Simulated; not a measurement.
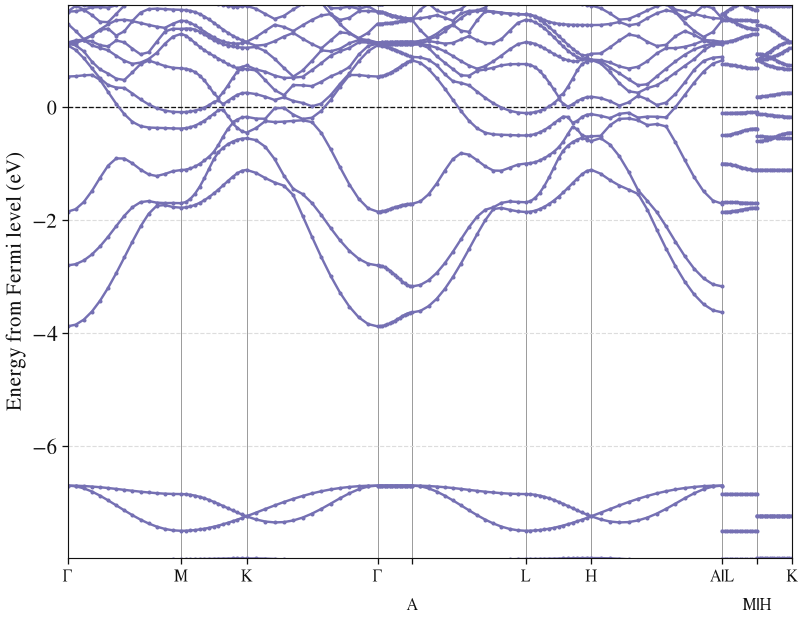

Band structure. Energies are counted from the Fermi level.

System: LaSc2F, space group P-6m2 (No. 187), 4 atoms in the cell.

```
La Sc F
1.0
     3.46948    0.00000    0.00000
    -1.73474    3.00466    0.00000
     0.00000    0.00000    9.78667
La Sc F
1 2 1
Direct
  0.66667 0.33333 0.50000
  0.33333 0.66667 0.79274
  0.33333 0.66667 0.20726
  0.33333 0.66667 0.00000
```

DFT PBE, scalar-relativistic, plane waves, PAW, no spin polarisation, 18×18×6 k mesh, 420 eV cutoff.

Q: Metal, semiconductor or insulator?

A: A metal: 2 bands cross the Fermi level along this path.

Q: Which levels at M lie nearest to the Fermi level?

A: At M the nearest levels lie 0.10 eV below and 0.68 eV above the Fermi level.

Q: By band count a gap could open at this filling. What closes it?

A: The last band that the electron count would fill rises to 0.82 eV above the Fermi level at A, leaving holes there, and the next band dips to 0.11 eV below it at L, holding electrons: an overlap of 0.93 eV.

The structure is an invented one, so it need not be a known or stable phase.

Timing: the PBE single point behind this (4 atoms in its input) took 2.8 min on one thread of Arm Neoverse V1, with a peak memory of 0.76 GiB. Command: `dft run input.yaml --threads 1 --pin off --max-ram 2560MiB --backend cpu --events-out ev --progress --plain --runs-dir out`. The host was shared with other jobs. The program was a development build.
